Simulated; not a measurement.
# Phonon branches of LuBi

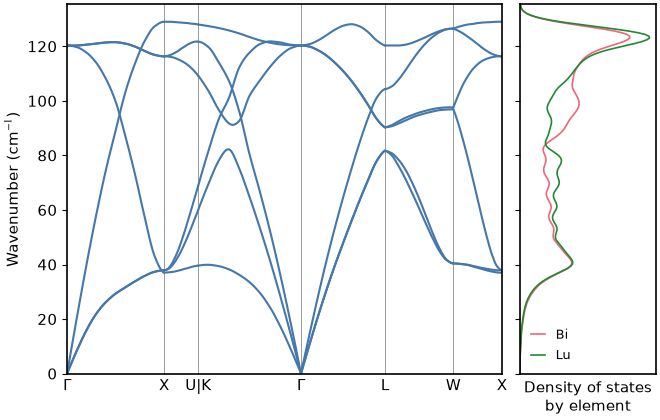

LuBi (space group Fm3̄m, No. 225), a = 6.132 Å. The phonons were computed with PBEsol from force constants that density-functional perturbation theory gave on 4 × 4 × 4 wavevectors (a plane-wave cutoff of 420 eV and 16 × 16 × 16 k-points), at the computed lattice constants. The density of states beside it is slightly smoothed.

Six branches are drawn, three for each of the two atoms of the primitive cell. The highest frequency on these lines is 129 cm⁻¹, at X. The density of states peaks near 123 cm⁻¹; half of all modes lie below 95.0 cm⁻¹. The slopes of the acoustic branches next to Γ give speeds of sound towards X of 1.5 km/s for the two transverse waves and 3.7 km/s for the longitudinal one. The zero-point energy comes to 16.4 meV per atom.

| point | frequencies (cm⁻¹) |
| --- | --- |
| Γ | 0.0 (3×), 120 (3×) |
| X | 37.0, 37.9 (2×), 116 (2×), 129 |
| U, K | 39.6, 60.0, 68.9, 109, 122, 128 |
| L | 81.7 (2×), 90.3 (2×), 104, 120 |
| W | 40.4 (2×), 96.9, 97.6, 126 (2×) |

Whether LuBi takes this structure at room conditions isn't tested here.

The run (DFPT phonons, PBEsol, LuBi, 2 atoms, k-mesh 16×16×16, cutoff 420 eV, q-mesh 4×4×4) took 11 min on 8 threads of Arm Neoverse V2, shared host.
